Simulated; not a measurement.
# Neighbours in SnTe, shell by shell

SnTe in the cubic space group F4̄3m; a = 7.083 Å. Cell and atoms were relaxed with PBEsol.

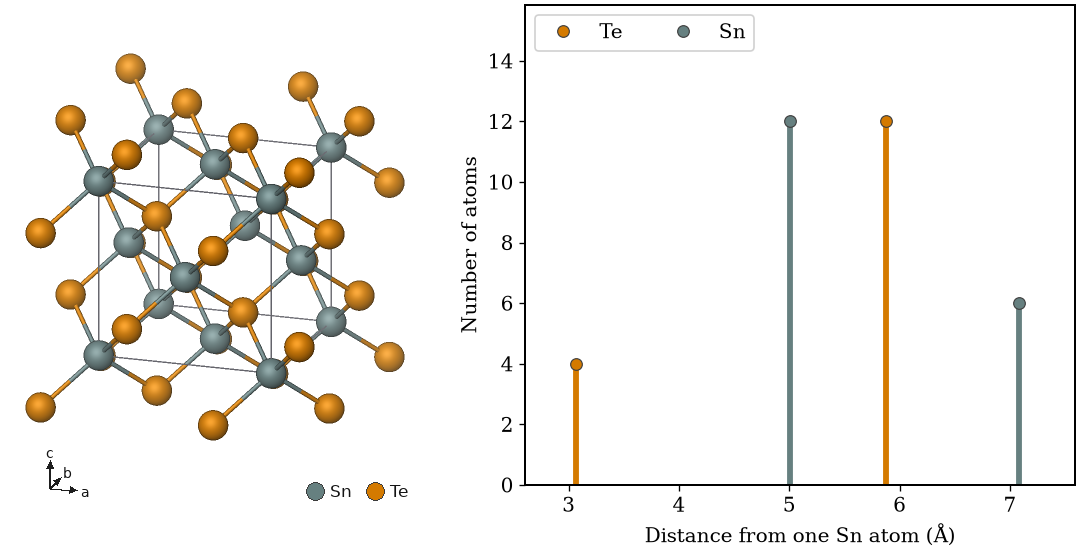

Counting outward from one Sn, the atoms come in shells: 4 Te at 3.07 Å, 12 Sn at 5.01 Å, 12 Te at 5.87 Å and 6 Sn at 7.08 Å. These are the distances at which a pair distribution function of the crystal peaks. The nearest other Sn atoms lie 5.01 Å away, 1.63 times as far as the first shell.

| distance (Å) | element | atoms |
| --- | --- | --- |
| 3.067 | Te | 4 |
| 5.008 | Sn | 12 |
| 5.873 | Te | 12 |
| 7.083 | Sn | 6 |

This is not the usual form of SnTe, which has the space group Fm3̄m.

Run time: 13 s on 2 threads of Arm Neoverse V2, shared host (cell relaxation, PBEsol, SnTe, 2 atoms, k-mesh 10×10×10, cutoff 420 eV).
